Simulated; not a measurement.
# The (100) face of wurtzite AlN (20-atom slab): surface electronic structure, part 2 of 3

Wanted: the bands by layer, the work function or ionisation potential, and valence spectra of the (100) face of wurtzite AlN (20-atom slab).

DFT, PBEsol, plane-wave PAW, scalar-relativistic; PAW set soft_1.

So far: The structure; Relaxing the atoms.

### Step 2. Relaxing the atoms (continued)

Step by step:

```csv
step,energy less that of the first step (eV),largest force component (eV/Å)
1,0.0000,1.9229
2,-0.6782,1.0721
3,-0.9259,0.8177
4,-0.9622,0.0712
5,-0.9632,0.0689
6,-0.9637,0.0021
```

The run keeps the 4 symmetry operations that it works with, so distortions that break them were not tested.

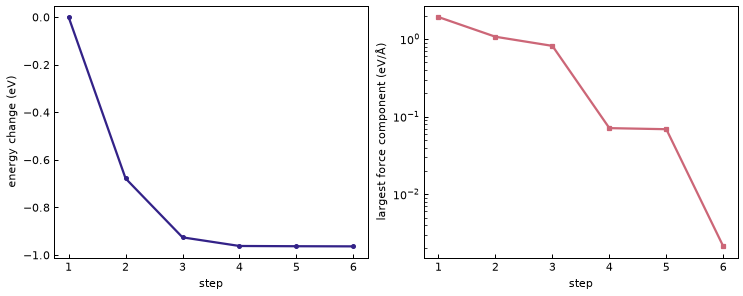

Energy and largest force along the relaxation.

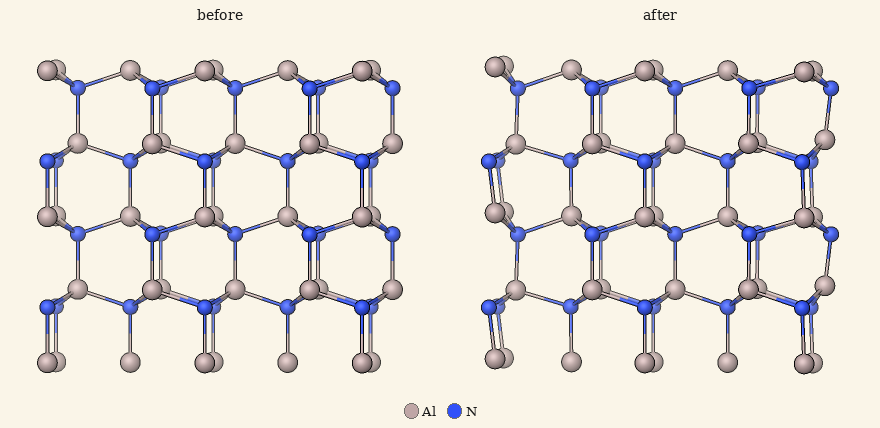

The structure before and after the relaxation, drawn at the same scale.

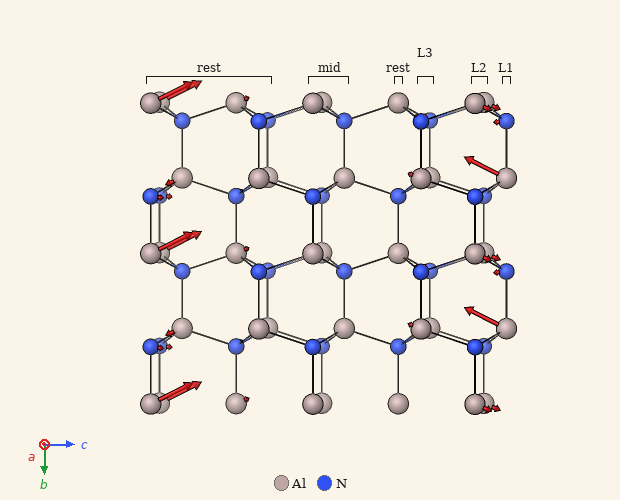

Displacements in the relaxation, exaggerated; the longest in the cell stands for 0.29 Å. 1×2×1 cells are drawn. Some periodic images of atoms are drawn too.

The atoms that moved most (Å):

```csv
atom,dx,dy,dz,length
Al19,0.000,-0.132,0.263,0.294
Al1,0.000,-0.132,-0.263,0.294
Al3,0.000,0.029,0.069,0.075
Al17,0.000,0.029,-0.069,0.075
N20,0.000,0.006,0.050,0.051
N2,0.000,0.006,-0.050,0.051
Al15,0.000,-0.017,0.041,0.045
Al5,0.000,-0.017,-0.041,0.045
```

A gap read on the k-mesh alone can miss the band edges.

This step gave:

```
free energy                                                         : -9055.1271 eV
Fermi energy                                                        : 2.817 eV
symmetry operations                                                 : 4
gap on the k-mesh                                                   : 2.742 eV
ionisation potential, upper face                                    : 5.706 eV
upper vacuum level less the lowest empty level (Kohn–Sham affinity) : 2.964 eV
ionisation potential, lower face                                    : 5.706 eV
```

The relaxation ends 48 meV an atom lower, with a largest force component of 0.0021 eV/Å on the free atoms.

### Step 3. Layer-resolved bands, DOS and potential

This is the main run. States are solved along the surface zone's path and weighed by where they lie along the normal, since photoemission sees the top layers.

input.yaml

```yaml
crystal:
  lattice:
    - [3.113, 0.0, 0.0]
    - [0.0, 4.981, 0.0]
    - [0.0, 0.0, 24.6823940219]
  atoms:
    - { symbol: Al, position: [0.5, 0.4735305, 0.7260077846] }
    - { symbol: "N", position: [0.5, 0.1211463873, 0.7346108976] }
    - { symbol: Al, position: [1.0, 0.0057232321, 0.7030381489] }
    - { symbol: "N", position: [1.0, 0.623450277, 0.7002353482] }
    - { symbol: Al, position: [1.0, 0.4965271212, 0.6257544489] }
    - { symbol: "N", position: [1.0, 0.1170807996, 0.6268762317] }
    - { symbol: Al, position: [0.5, 0.0, 0.591020921] }
    - { symbol: "N", position: [0.5, 0.62, 0.591020921] }
    - { symbol: Al, position: [0.5, 0.5, 0.518204184] }
    - { symbol: "N", position: [0.5, 0.12, 0.518204184] }
    - { symbol: Al, position: [1.0, 0.0, 0.481795816] }
    - { symbol: "N", position: [1.0, 0.62, 0.481795816] }
    - { symbol: Al, position: [1.0, 0.5, 0.408979079] }
    - { symbol: "N", position: [1.0, 0.12, 0.408979079] }
    - { symbol: Al, position: [0.5, -0.0034728788, 0.3742455511] }
    - { symbol: "N", position: [0.5, 0.6170807996, 0.3731237683] }
    - { symbol: Al, position: [0.5, 0.5057232321, 0.2969618511] }
    - { symbol: "N", position: [0.5, 0.123450277, 0.2997646518] }
    - { symbol: Al, position: [1.0, -0.0264695, 0.2739922154] }
    - { symbol: "N", position: [1.0, 0.6211463873, 0.2653891024] }
kpoints:
  mp_grid: { grid: [8, 6, 1] }
scf:
  occupations: { method: fermi_dirac, width: 0.02 }
  n_extra_bands: 16
hamiltonian:
  xc: pbesol
  pseudopotentials: { kind: paw, paw: { folder: soft_1 }, xc_functional: pbe }
output:
  forces: true
  write_potential: true
  volumetric_format: []
  dos:
    projected:
      site_lists:
        layer_1: [0, 1]
        layer_2: [2, 3]
        layer_3: [5, 4]
        middle: [8, 9, 10, 11]
        other_layers: [6, 7, 12, 13, 14, 15, 16, 17, 18, 19]
    de: 0.05
    e_range: [-30, 12]
    method: { smearing: { sigma: 0.12, scheme: gaussian } }
  eigenstates:
    kpoints:
      - [0.5, 0.0, 0.0]
      - [0.45833333, 0.0, 0.0]
      - [0.41666667, 0.0, 0.0]
      - [0.375, 0.0, 0.0]
      - [0.33333333, 0.0, 0.0]
      - [0.29166667, 0.0, 0.0]
      # [... 28 more points ...]
      - [0.5, 0.16666667, 0.0]
      - [0.5, 0.08333333, 0.0]
    e_range: [-8.0, 6.0]
    unfold:
      supercell_matrix: [[1, 0, 0], [0, 1, 0], [0, 0, 1]]
      layers:
        axis: 3
        edges: [0.110539, 0.336444, 0.430345, 0.569655, 0.664956, 0.896668]
```

On the command line:

```
> dft run input.yaml --threads 4 --pin off --max-ram 11264MiB --backend cpu --events-out ev --progress --plain --runs-dir out
```

Numbers of over 12 decimals in the logs are rounded to 6 here.

The log of the run:

```text
[...]
Crystal: 20 atoms, lattice volume = 382.722 Å³
Basis set: ecut = 420 eV, 7513 PW (Γ), exchange–correlation on 48×72×360 points (8 copies of the dense FFT grid, shifted against one another)
Bands: 56, of which v1, the nominal top of the filled ones, is band 40 counted from 1 (39 counted from 0)
Symmetry: 4 space group operations
[...]
k-points: 20 of 48 (time reversal used)
[...]
SCF iter   1: F=—  HF=-9080.912250 eV  |F-HF|=—  |Δ(HF+E_count)|=         —  Δρ=1.29e-1  dr2=8.12e1  ethr=3.10e-3  ⟨swp⟩=9.1  Hψ=5997  notcnv=0  defer=23
[...]
SCF iter  11: F=-9055.127159 eV  HF=-9055.127159 eV  |F-HF|=4.94e-9  |Δ(HF+E_count)|=   1.40e-9  Δρ=1.74e-6  dr2=1.19e-8  ethr=1.25e-10  ⟨swp⟩=31.6  Hψ=13720  notcnv=0
SCF 1 converged in 11 iterations: F = -9055.127159 eV  dr2 = 1.19e-8
[...]
NSCF: frozen V_eff on 36 k-points
[...]
SCF converged after 11 iterations
Free energy (F): -9055.127159 eV
[...]
Internal energy: -9055.127159 eV  (E = F + TS)
E sigma→0 (E₀):  -9055.127159 eV
Fermi energy:    2.819824 eV
[...]
--- Forces (eV/Å), atoms counted from 1 ---
  atom   1  Al     0.00000000    -0.00084066    -0.00018225
  atom   2  N     -0.00000000     0.00178756    -0.00116748
  atom   3  Al     0.00000000    -0.00153334    -0.00131482
  atom   4  N      0.00000000     0.00081700     0.00084073
  atom   5  Al    -0.00000000     0.00101993     0.00063027
  atom   6  N      0.00000000     0.00107719    -0.00015365
  atom   7  Al     0.00000000     0.21191355     0.19294026
  atom   8  N      0.00000000    -0.17160640    -0.01068210
  atom   9  Al     0.00000000     0.09195948    -0.16014342
  atom  10  N      0.00000000    -0.13458496    -0.17215350
  atom  11  Al     0.00000000     0.09195948     0.16014342
  atom  12  N      0.00000000    -0.13458496     0.17215350
  atom  13  Al     0.00000000     0.21191355    -0.19294026
  atom  14  N      0.00000000    -0.17160640     0.01068210
  atom  15  Al    -0.00000000     0.00101993    -0.00063027
  atom  16  N      0.00000000     0.00107719     0.00015365
  atom  17  Al     0.00000000    -0.00153334     0.00131482
  atom  18  N      0.00000000     0.00081700    -0.00084073
  atom  19  Al     0.00000000    -0.00084066     0.00018225
  atom  20  N     -0.00000000     0.00178756     0.00116748
  max |Σ_I F_I| component: 1.87e-5 eV/Å
--- Band table (eV; the first three rows and the last of 20) ---
  k-point 0: bands = [... 36 lower, 1.1102, 1.1328, 1.2706, 1.3185, 4.1621, 4.3404, 6.0249, 6.6873, ... 12 higher]
  k-point 1: bands = [... 36 lower, 1.0670, 1.0921, 1.2126, 1.2771, 4.4431, 4.5361, 6.2317, 6.3639, ... 12 higher]
  k-point 2: bands = [... 36 lower, 0.9786, 1.0013, 1.2042, 1.2571, 4.7653, 4.7882, 6.0398, 6.4246, ... 12 higher]
  k-point 19: bands = [... 36 lower, 0.2890, 0.2890, 1.4170, 1.4170, 5.3549, 5.3549, 6.4762, 6.4762, ... 12 higher]
```

Wall time 2 min (4 threads of AMD EPYC 7571, shared host); peak memory 1.4 GiB.

This step gave:

```
free energy                                                         : -9055.1272 eV
Fermi energy                                                        : 2.820 eV
zero of energy                                                      : valence-band maximum
share of occupied states in no projected shell                      : 0.008 of the occupied states in the window
ionisation potential, upper face                                    : 5.707 eV
upper vacuum level less the lowest empty level (Kohn–Sham affinity) : 2.965 eV
ionisation potential, lower face                                    : 5.707 eV
```

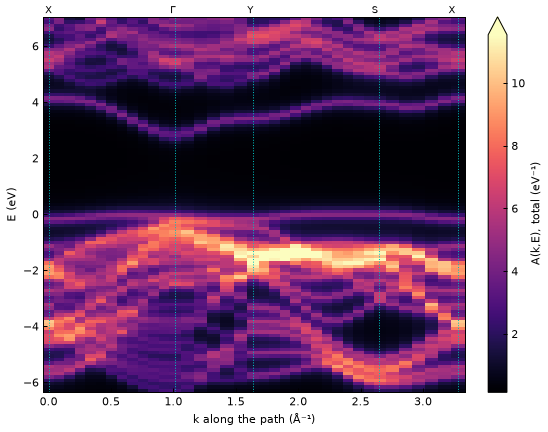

A(k,E), total over k along the path and E. Zero: valence-band maximum.

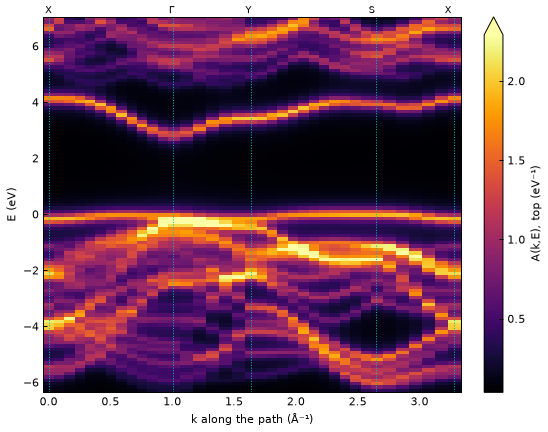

A(k,E), top over k along the path and E. Zero: valence-band maximum.

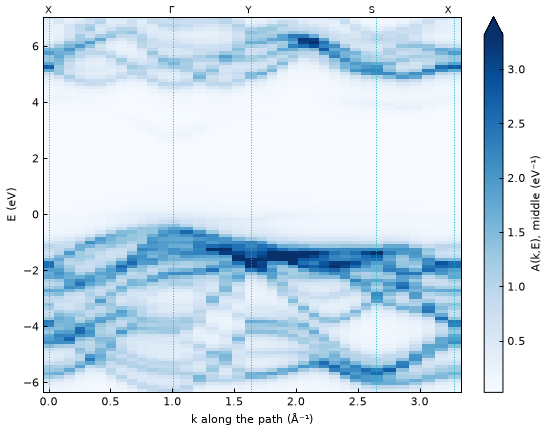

A(k,E), middle over k along the path and E. Zero: valence-band maximum.

Peaks of A(k,E) at the labelled points: for each region the eleven nearest the zero at most, each over 6 % of that point's highest, and the highest may be left out; weight and spread sum the levels within three half widths or 0.3 eV, so near peaks share levels. Peaks of the spectral function, the first 40 of 132 rows:

```csv
point,weight on,E (eV),A (1/eV),weight near the peak,rms spread of levels (eV)
X,total,-5.48,5.681,4,0.135
X,total,-4.38,7.392,6,0.217
X,total,-3.88,10.7,6,0.101
X,total,-3.26,5.668,2,0
X,total,-2.76,5.671,2,0
X,total,-2.1,9.335,8,0.183
X,total,-1.9,9.259,8,0.183
X,total,-1.16,5.071,2,0
X,total,-0.18,4.542,2,0
X,total,4.12,4.44,2,0
X,total,5.28,5.753,4,0.137
X,top,-5.46,1.144,0.744,0.133
X,top,-4.58,0.867,0.385,0.106
X,top,-4.04,2.114,1.566,0.164
X,top,-3.86,2.174,1.431,0.116
X,top,-3.26,1.094,0.387,0
X,top,-2.76,0.862,0.268,0
X,top,-2.1,2.086,1.503,0.166
X,top,-1.16,0.836,0.316,0
X,top,-0.18,1.973,0.905,0
X,top,4.12,1.792,0.831,0
X,top,5.52,1.41,0.868,0.144
X,middle,-5.72,1.619,1.018,0.131
X,middle,-5.48,1.26,1.018,0.131
X,middle,-4.58,2.116,1.246,0.11
X,middle,-3.9,2.624,1.174,0.053
X,middle,-3.26,1.419,0.501,0
X,middle,-2.76,1.783,0.686,0
X,middle,-2.2,1.809,1.993,0.196
X,middle,-1.8,2.629,1.993,0.196
X,middle,-1.16,0.993,0.369,0
X,middle,4.12,0.183,0.053,0
X,middle,5.26,2.724,1.312,0.079
Γ,total,-4.14,3.467,4,0.33
Γ,total,-3.88,3.919,3,0.191
Γ,total,-3.24,3.013,1,0
Γ,total,-2.46,7.272,5,0.172
Γ,total,-2.12,6.239,6,0.273
Γ,total,-1.68,5.839,6,0.327
Γ,total,-1.3,6.979,6,0.264
```

The DOS has structure finer than the step of the table below, so its rows give means over 2 eV, whole bins alone (the curve runs from -17.2 to 7.27 eV). Peaks (eV: height): total -5.1: 12.1, -1.2: 19.1, 0.0: 14.2, 6.3: 11.0; N 2p -5.1: 7.79, -3.2: 7.71, -1.2: 16.7, 0.0: 12.2; Al 3p 3.9: 4.61, 5.6: 4.43, 6.0: 4.17, 6.3: 4.88; N 2s -13.5: 5.92, -12.9: 7.44, -12.1: 6.05, 5.6: 1.53; Al 3s -13.5: 0.803, -5.1: 1.81, 3.9: 0.893, 5.6: 0.902.

The DOS by E, zero at the valence-band maximum; means over each step; values in states/eV/cell:

```csv
E (eV),total,N 2p,Al 3p,N 2s,Al 3s
-16,0.338,0.00251,0.0637,0.162,0.109
-14,6.04,0.0536,1.70,3.63,0.646
-12,3.62,0.0387,0.913,2.48,0.171
-10,0,0,0,0,0
-8,0,0,0,0,0
-6,4.57,2.87,0.839,0.146,0.694
-4,7.77,5.31,1.24,0.366,0.803
-2,13.3,10.9,1.70,0.165,0.364
0,4.38,3.87,0.350,0.0463,0.0343
2,0.0657,0.00860,0.0191,0.0130,0.0214
4,2.50,0.334,1.44,0.224,0.341
6,8.08,1.07,3.59,1.12,0.524
```

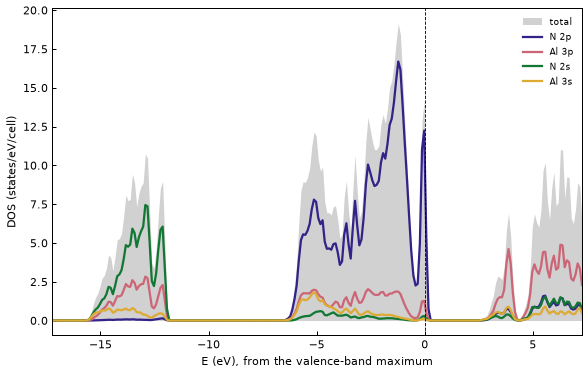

DOS against E.

Sums over each group's atoms; a table of it gives point samples, which can step over narrow peaks. DOS of the group against E, zero at the valence-band maximum; 7 of 20 lines; values in states/eV:

```csv
E (eV),other layers: N 2p,middle: N 2p,other layers: Al 3p,layer 2: N 2p,layer 3: N 2p,layer 1: N 2p,other layers: N 2s
-16,0,0,0,0,0,0,0
-14,0.0306,0.0135,0.812,0.00637,0.00591,0.00537,1.90
-12,0.0312,1.8e-4,0.499,0.00655,0.00156,0.0224,1.29
-10,0,0,0,0,0,0,0
-8,0,0,0,0,0,0,0
-6,0.852,0.423,0.253,0.209,0.131,0.0313,0.0270
-4,2.01,0.870,0.506,0.724,0.339,0.168,0.182
-2,5.06,2.66,0.878,0.760,1.01,0.792,0.0608
0,4.25,0.202,0.477,0.162,0.635,3.37,0.101
2,0,0,0,0,0,0,0
4,0.260,0.0145,1.47,0.0771,0.00615,0.112,0.146
6,0.515,0.300,1.80,0.0706,0.103,0.0824,0.632
```

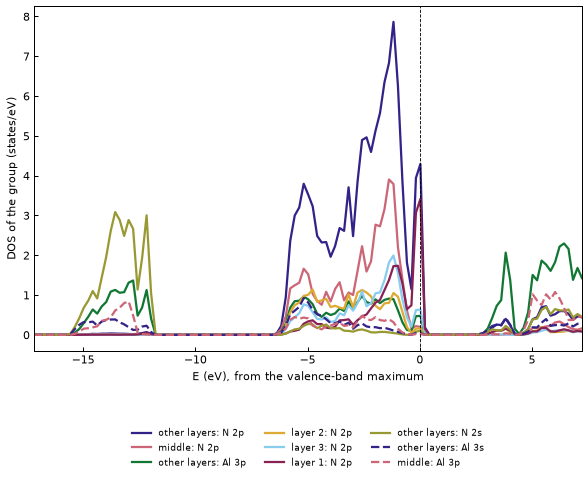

DOS of the group, plotted against E.

This run's widths, added to any smearing of the DOS itself: Gaussian 0.35 eV, Lorentzian 0.2 eV plus 0.08 an eV of depth. The intensity by binding energy, zero at the valence-band maximum; values in % of the maximum within 13 eV:

```csv
binding energy (eV),21.2 eV,100 eV,150 eV,1486.7 eV,9251.7 eV
0,75.7,92.1,91.7,13.9,6.81
2,69.7,64.0,71.1,22.5,17.2
4,37.5,38.7,45.6,27.2,29.7
6,16.2,16.3,20.2,16.2,20.0
8,1.43,2.69,3.78,3.95,4.03
10,0.578,4.49,7.05,8.60,8.17
12,-,39.9,63.4,71.4,63.7
14,-,28.0,48.4,80.3,82.4
16,-,5.36,9.14,15.0,15.8
```

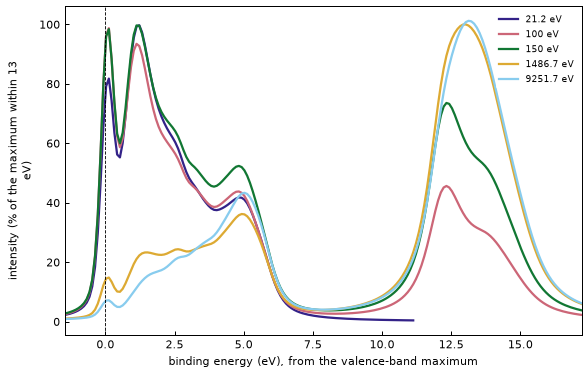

Intensity against binding energy.

Maxima picked by a test of local sharpness, so broad peaks and shoulders can be missing; peaks within 0.45 eV of a curve's cut are left out. Valence peaks, by row:

```csv
photon energy (eV),binding energy (eV),height (% of the maximum within 13 eV),main shell,its share (%)
21.2,4.85,41.81,N 2p,98.38
21.2,1.2,100,N 2p,99.66
21.2,0.1004,82.61,N 2p,99.79
100,12.3,45.64,N 2s,91.51
100,4.8,43.82,N 2p,78.86
100,1.15,93.62,N 2p,94.78
100,0.1004,100,N 2p,94.62
150,12.35,73.66,N 2s,92.31
150,4.8,52.39,N 2p,70.36
150,1.15,100,N 2p,92.19
150,0.1004,99.64,N 2p,91.74
1487,13,100,N 2s,91.87
1487,4.95,36.23,Al 3s,50.03
1487,2.6,24.36,Al 3s,32.29
1487,1.5,23.3,N 2p,47.65
1487,0.1004,15,N 2p,51.64
9252,13.15,101.2,N 2s,88.6
9252,5,43.34,Al 3s,73.12
9252,0.1004,7.269,N 2s,54.34
```

The planar mean, electrostatic potential oscillates, so the rows of the table below give means over windows of 2.61 Å about each position, cut where the curve ends. Its maxima inside the range that stand out by 2 % of the span (Å: eV): 8.4: 0.978, 11.0: 0.589, 13.7: 0.589, 16.3: 0.978. Its minima: 7.0: -7.15, 9.7: -7.06, 12.3: -7.03, 14.9: -7.06, 17.7: -7.15.

From the valence-band maximum. Planar mean, electrostatic potential against z; means over each step:

```csv
z (Å),"planar mean, electrostatic potential (eV)"
1.30,5.71
3.92,5.63
6.53,-2.53
9.14,-3.48
11.75,-3.54
14.36,-3.56
16.97,-3.69
19.58,3.75
22.19,5.70
```

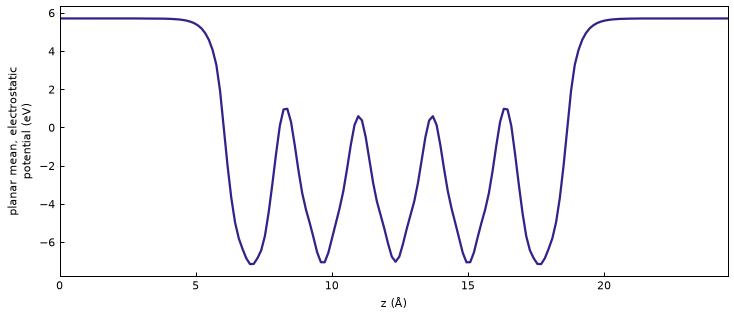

Planar mean, electrostatic potential against z.

(Continued in part 3 of 3.)

[Logs are printed without paths, hosts, clocks, repeated set-up lines and the standing remarks that a program may print on its own settings, such as how far it seeks lower states.]

[Hosts, paths, dates, database ids (printed as entryN), source tags and the programs' standing remarks are cut or masked in the printed files.]

[Maps of the electrostatic potential energy from the program leave out the sawtooth potential of an applied field or a dipole correction, so their vacuum need not be flat; work functions include it.]
